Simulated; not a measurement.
## Single-point calculation of MnIr

- system: MnIr (P4/mmm, 2 atoms in the cell)
- method: DFT, LDA, PAW with the program's default frozen-core files, scalar-relativistic

The structure derives from an entry of the Crystallography Open Database. It belongs to a series of runs on one base structure; here: spiral at 0.167 of the way from GAMMA to X, PAW files. Figures and captions count atoms from 1; the log counts them from 0 in places.

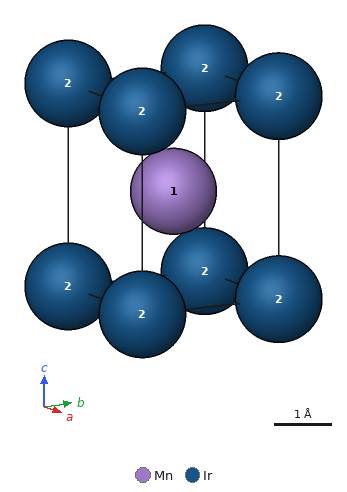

The structure (spheres-only view of the cell of the calculation, seen at an oblique angle; atoms are numbered from 1 in the order of the input). An atom can appear more than once, as a periodic image.

## The input
```yaml
crystal:
  lattice:
    - [2.7258966415, 0.0, 0.0]
    - [0.0, 2.7258966415, 0.0]
    - [0.0, 0.0, 3.643]
  atoms:
    - { symbol: Mn, position: [0.5, 0.5, 0.5], spin: 1.4, spin_axis: [1.0, 0.0, 0.0] }
    - { symbol: Ir, position: [0.0, 0.0, 0.0] }
magnetization:
  noncollinear: true
  spin_spiral: { q: [0.0, 0.0833333333, 0.0] }
kpoints:
  mp_grid: { grid: [12, 12, 9], shift: [0.0, 0.5, 0.0] }
scf:
  occupations: { method: fermi_dirac, width: 0.03 }
  lower_state_search: "off"
hamiltonian:
  xc: lda
  pseudopotentials: { kind: paw }
output:
  eigenvalues: false
```

Run on 2 threads of Intel Xeon @ 2.60GHz (Ice Lake), 24 GiB of memory available, shared host.

Command:
```bash
dft run input.yaml --threads 2 --pin off --max-ram 5120MiB --backend cpu --events-out ev --progress --plain --runs-dir out
```

## Output
```
settings of this run that can trade accuracy for cost: output.eigenvalues: false. Do not mix this run's numbers with those of runs without the same settings; the input reference describes each key
Engine: dft, x86_64-unknown-linux-gnu
Pseudopotentials: kind: paw
Pseudopotential: Mn, paw, valence charge 15, recommended cutoff 420 eV (normal), Mn.paw
Pseudopotential: Ir, paw, valence charge 17, recommended cutoff 420 eV (normal), Ir.paw
Functional definition: SPW92
  exchange = slater_x
  correlation = pw_c
Crystal: 2 atoms, lattice volume = 27.069 Å³
Basis set: ecut = 420 eV, 537 PW (Γ)
Bands: 40, of which v1, the nominal top of the filled ones, is band 32 counted from 1 (31 counted from 0)
Symmetry: 4 space group operations
k-points: 210 of 1296
Spin spiral: q = (0, 0.0833333333, 0) of the reciprocal vectors; moments are told in the frame that turns with it, a site's in that at the site
Non-local potential: Mn, projectors of the file, l = 0: 3, l = 1: 2, l = 2: 3, l = 3: 1
Non-local potential: Ir, projectors of the file, l = 0: 3, l = 1: 2, l = 2: 2, l = 3: 1
PAW form: soft (Blöchl's): semilocal exchange-correlation on the pseudo side does not see the compensation charge
PAW frozen core: Mn, regenerated for the run's functional, and the local potential with it (the file was generated under x = pbe(κ = 0.804, μ = 0.2195149727645171), c = pbe(β = 0.06672455060314922))
PAW frozen core: Ir, regenerated for the run's functional, and the local potential with it (the file was generated under x = pbe(κ = 0.804, μ = 0.2195149727645171), c = pbe(β = 0.06672455060314922))
PAW one-centre angular grid: Mn, 590 points (default); XC on 64 Gauss nodes
PAW one-centre angular grid: Ir, 590 points (default); XC on 64 Gauss nodes
Initial density: superposition of atomic densities (chi_scale 0.1, normalization cell)
Starting moments: Σ|m| = 1.4 μB on 1 of 2 sites
Initial wavefunctions: pseudopotential atomic-orbital guess
Functional: x = slater, c = lda
SCF iter   1: F=—  HF=-15505.058481 eV  |F-HF|=—  |Δ(HF+E_count)|=         —  Δρ=6.89e-2  dr2=1.80e0  dr2_m=6.18e-2  ethr=3.10e-3  |M|=1.06e0 ∫|m|=1.26e0 μB  |m|>n=0.0e0 m-floor=0.0e0 τ_xc=8.5e-19  β_m=0.30  ⟨swp⟩=5.3  Hψ=26796  notcnv=0
preconditioner: auto → none  [metal: Δε(μ)=0.000 eV  Ē_g=5.161 eV  σ=0.030 eV  W_gap=0.00  n_scr=6 (ndim 8)  ℏωp=28.5 eV  f_vac=0.000  D(μ)=2.80/eV (n_scr^D=36)]
SCF iter   2: F=—  HF=-15505.070509 eV  |F-HF|=—  |Δ(HF+E_count)|=   1.20e-2  Δρ=1.22e-1  dr2=5.00e0  dr2_m=1.98e-2  ethr=3.10e-3  |M|=1.22e0 ∫|m|=1.34e0 μB  |m|>n=0.0e0 m-floor=0.0e0 τ_xc=6.3e-19  β_m=1.00  ⟨swp⟩=2.0  Hψ=14776  notcnv=0  defer=249
SCF iter   3: F=—  HF=-15504.874467 eV  |F-HF|=—  |Δ(HF+E_count)|=   1.96e-1  Δρ=9.34e-2  dr2=3.25e0  dr2_m=3.49e-3  ethr=3.10e-3  |M|=1.10e0 ∫|m|=1.35e0 μB  |m|>n=0.0e0 m-floor=0.0e0 τ_xc=6.3e-19  β_m=0.30  ⟨swp⟩=3.3  Hψ=14991  notcnv=0  defer=228
SCF iter   4: F=—  HF=-15504.679184 eV  |F-HF|=—  |Δ(HF+E_count)|=   1.95e-1  Δρ=1.84e-2  dr2=1.01e-1  dr2_m=9.38e-3  ethr=3.10e-3  |M|=1.21e0 ∫|m|=1.41e0 μB  |m|>n=0.0e0 m-floor=0.0e0 τ_xc=5.9e-19  β_m=1.00  ⟨swp⟩=2.1  Hψ=11347  notcnv=0  defer=241
SCF iter   5: F=—  HF=-15504.685013 eV  |F-HF|=—  |Δ(HF+E_count)|=   5.83e-3  Δρ=2.92e-2  dr2=2.92e-1  dr2_m=1.18e-3  ethr=3.14e-4  |M|=1.20e0 ∫|m|=1.44e0 μB  |m|>n=0.0e0 m-floor=0.0e0 τ_xc=6.4e-19  β_m=1.00  ⟨swp⟩=2.3  Hψ=11608  notcnv=0  defer=243
SCF iter   6: F=—  HF=-15504.669351 eV  |F-HF|=—  |Δ(HF+E_count)|=   1.57e-2  Δρ=4.31e-3  dr2=3.99e-4  dr2_m=1.18e-3  ethr=3.14e-4  |M|=1.22e0 ∫|m|=1.46e0 μB  |m|>n=0.0e0 m-floor=0.0e0 τ_xc=6.1e-19  β_m=1.00  ⟨swp⟩=2.1  Hψ=11292  notcnv=0  defer=240
SCF iter   7: F=—  HF=-15504.670563 eV  |F-HF|=—  |Δ(HF+E_count)|=   1.21e-3  Δρ=2.48e-3  dr2=1.95e-4  dr2_m=3.99e-4  ethr=1.25e-6  |M|=1.24e0 ∫|m|=1.48e0 μB  |m|>n=0.0e0 m-floor=0.0e0 τ_xc=6.5e-19  β_m=1.00  ⟨swp⟩=2.2  Hψ=13816  notcnv=0  defer=240
SCF iter   8: F=—  HF=-15504.671871 eV  |F-HF|=—  |Δ(HF+E_count)|=   1.31e-3  Δρ=1.79e-3  dr2=6.10e-6  dr2_m=2.12e-4  ethr=6.11e-7  |M|=1.25e0 ∫|m|=1.49e0 μB  |m|>n=0.0e0 m-floor=0.0e0 τ_xc=6.6e-19  β_m=0.30  ⟨swp⟩=2.1  Hψ=11167  notcnv=0  defer=240
Mixer restart at iter 8: flushing history
spin-set hold released at iteration 8 (site moments contracting): the magnetisation degrees of freedom join the quasi-Newton model from the next iteration; the mixer history was flushed
SCF iter   9: F=—  HF=-15504.673197 eV  |F-HF|=—  |Δ(HF+E_count)|=   1.33e-3  Δρ=2.60e-3  dr2=1.06e-5  dr2_m=4.26e-4  ethr=1.91e-8  |M|=1.26e0 ∫|m|=1.50e0 μB  |m|>n=0.0e0 m-floor=0.0e0 τ_xc=7.1e-19  β_m=0.48  ⟨swp⟩=2.2  Hψ=14778  notcnv=0  defer=240
SCF iter  10: F=—  HF=-15504.675592 eV  |F-HF|=—  |Δ(HF+E_count)|=   2.40e-3  Δρ=5.15e-3  dr2=9.21e-3  dr2_m=6.38e-4  ethr=1.91e-8  |M|=1.28e0 ∫|m|=1.54e0 μB  |m|>n=0.0e0 m-floor=0.0e0 τ_xc=7.3e-19  β_m=0.33  ⟨swp⟩=3.2  Hψ=22498  notcnv=0  defer=240  recentre
SCF iter  11: F=—  HF=-15504.675134 eV  |F-HF|=—  |Δ(HF+E_count)|=   4.58e-4  Δρ=3.11e-3  dr2=3.04e-3  dr2_m=6.03e-4  ethr=1.91e-8  |M|=1.28e0 ∫|m|=1.53e0 μB  |m|>n=0.0e0 m-floor=0.0e0 τ_xc=7.3e-19  β_m=0.29  ⟨swp⟩=3.3  Hψ=19909  notcnv=0  defer=240
SCF iter  12: F=—  HF=-15504.675309 eV  |F-HF|=—  |Δ(HF+E_count)|=   1.75e-4  Δρ=1.82e-3  dr2=6.62e-5  dr2_m=2.07e-4  ethr=1.91e-8  |M|=1.30e0 ∫|m|=1.56e0 μB  |m|>n=0.0e0 m-floor=0.0e0 τ_xc=7.4e-19  β_m=0.41  ⟨swp⟩=3.0  Hψ=18720  notcnv=0  defer=240
SCF iter  13: F=—  HF=-15504.675517 eV  |F-HF|=—  |Δ(HF+E_count)|=   2.08e-4  Δρ=7.16e-4  dr2=3.20e-6  dr2_m=3.19e-5  ethr=1.91e-8  |M|=1.33e0 ∫|m|=1.61e0 μB  |m|>n=0.0e0 m-floor=0.0e0 τ_xc=8.1e-19  β_m=0.70  ⟨swp⟩=3.0  Hψ=18587  notcnv=0  defer=240
SCF iter  14: F=—  HF=-15504.675543 eV  |F-HF|=—  |Δ(HF+E_count)|=   2.56e-5  Δρ=3.83e-4  dr2=7.29e-6  dr2_m=9.12e-6  ethr=1.00e-8  |M|=1.34e0 ∫|m|=1.61e0 μB  |m|>n=0.0e0 m-floor=0.0e0 τ_xc=8.2e-19  β_m=0.85  ⟨swp⟩=2.0  Hψ=14611  notcnv=0  defer=238
SCF iter  15: F=—  HF=-15504.675549 eV  |F-HF|=—  |Δ(HF+E_count)|=   5.40e-6  Δρ=9.27e-5  dr2=8.28e-7  dr2_m=3.73e-8  ethr=1.00e-8  |M|=1.34e0 ∫|m|=1.61e0 μB  |m|>n=0.0e0 m-floor=0.0e0 τ_xc=8.1e-19  β_m=0.73  ⟨swp⟩=2.1  Hψ=14595  notcnv=0  defer=238
iter 16 did not close the SCF: its close was put off for a magnetic moment that had not settled (scf_convergence_deferred on its scf_iter line)
SCF iter  16: F=-15504.675548 eV  HF=-15504.675548 eV  |F-HF|=3.07e-8  |Δ(HF+E_count)|=   3.00e-7  Δρ=2.15e-5  dr2=4.43e-8  dr2_m=1.67e-8  ethr=3.13e-10  |M|=1.34e0 ∫|m|=1.61e0 μB  |m|>n=0.0e0 m-floor=0.0e0 τ_xc=8.4e-19  β_m=0.73  ⟨swp⟩=2.0  Hψ=25188  notcnv=0
SCF iter  17: F=-15504.675548 eV  HF=-15504.675548 eV  |F-HF|=6.33e-10  |Δ(HF+E_count)|=   6.89e-9  Δρ=7.03e-6  dr2=1.02e-9  dr2_m=3.09e-9  ethr=1.38e-10  |M|=1.34e0 ∫|m|=1.61e0 μB  |m|>n=0.0e0 m-floor=0.0e0 τ_xc=8.2e-19  ⟨swp⟩=2.0  Hψ=21761  notcnv=0
SCF 1 converged in 17 iterations: F = -15504.675548 eV  dr2 = 1.02e-9
  greatest PAW one-centre occupation: 1.000 electrons in one spin orbital (limit 2), on the Mn atom at site 0 (counted from 0), in its partial waves of l = 0
```

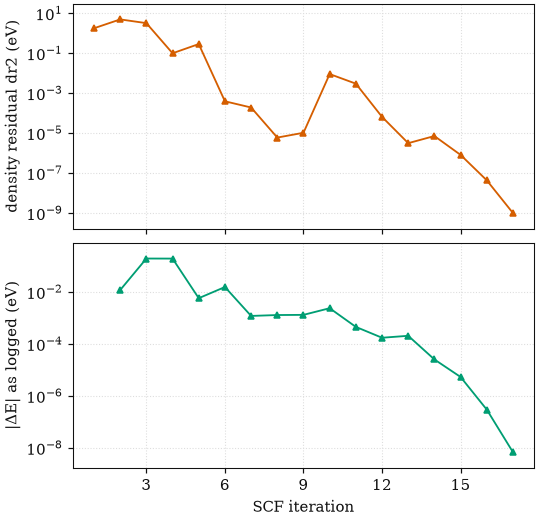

Convergence of the self-consistent field: density residual dr2 and size of the energy change against the SCF iteration. The residual falls unevenly and jumps up by a factor of two or more 4 times on the way down.

```
SCF converged after 17 iterations
Magnetization: |M| = 1.3413 μB,  M = (+1.3413, -0.0000, +0.0000) μB
Absolute magnetization: 1.6168 μB (∫|m|, with the PAW one-centre terms)
  site 0: m = (+1.4298, -0.0000, +0.0000) μB, |m| = 1.4298 μB  (R = 1.09 Å)
  site 1: m = (-0.0963, +0.0000, +0.0000) μB, |m| = 0.0963 μB  (R = 1.09 Å)
Free energy (F): -15504.675548 eV
Harris-Foulkes:  -15504.675548 eV  (|F-HF|=6.33e-10)
Internal energy: -15504.668496 eV  (E = F + TS)
E sigma→0 (E₀):  -15504.672022 eV
Entropy (-TS):   -0.007052 eV (-3.526 meV/atom)
Fermi energy:    20.766209 eV
--- Per-component energies (eV) ---
  E_band       = -307.687767
  E_kinetic    = 925.742646
  E_local      = -2832.335091  (includes V_loc(G=0)·N_el)
  E_nonlocal   = 322.888134
  E_hartree    = 1127.162124
  E_xc         = -379.257419
  E_vxc        = -445.082168  (∫ρ·V_xc dr)
  E_paw        = -10193.184994  (= ΣΔE_a)
  E_vpaw       = -533.224209  (= ΣTr[D̂ρ^β])
  E_aug_tail   = 0.000027  (compensation charges beyond the density's cutoff)
  E_ewald      = -4476.479480
  E_core_change = 0.795555  (= ΣΔE_core)
  E_smearing   = -0.007052  (= −TS)
  E_closure    = 0.000000  (closes the sum)
  Σ components = -15504.675548   (vs F -15504.675548, Δ=0.00e0)
settings of this run that can trade accuracy for cost: output.eigenvalues: false. Do not mix this run's numbers with those of runs without the same settings; the input reference describes each key
```

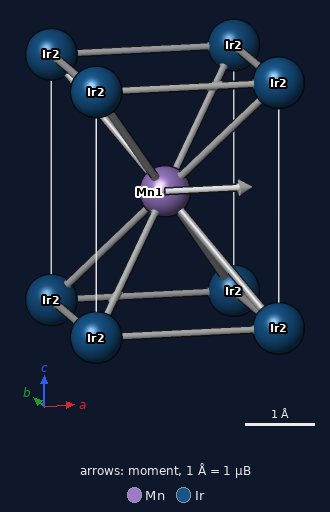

Magnetic moments of the sites as white arrows (ball-and-stick view of the cell of the calculation, seen slightly off an axis; atoms are numbered from 1 in the order of the input); small moments hardly show. Site moments: Mn1 (1.34 μB); Ir2 (0.07 μB). They are counted near the atoms and needn't add up to the moment of the cell.

## Key numbers

- outcome: converged
- space group (tolerance 0.01 Å): P4/mmm (123)
- electrons treated: 32
- free energy: −15504.6755 eV
- Fermi energy: 20.766 eV
- net moment of the cell: 1.34 μB
- integrated absolute moment: 1.62 μB
- wall time: 41 s (CPU time 80 s)
- peak memory: 0.66 GiB
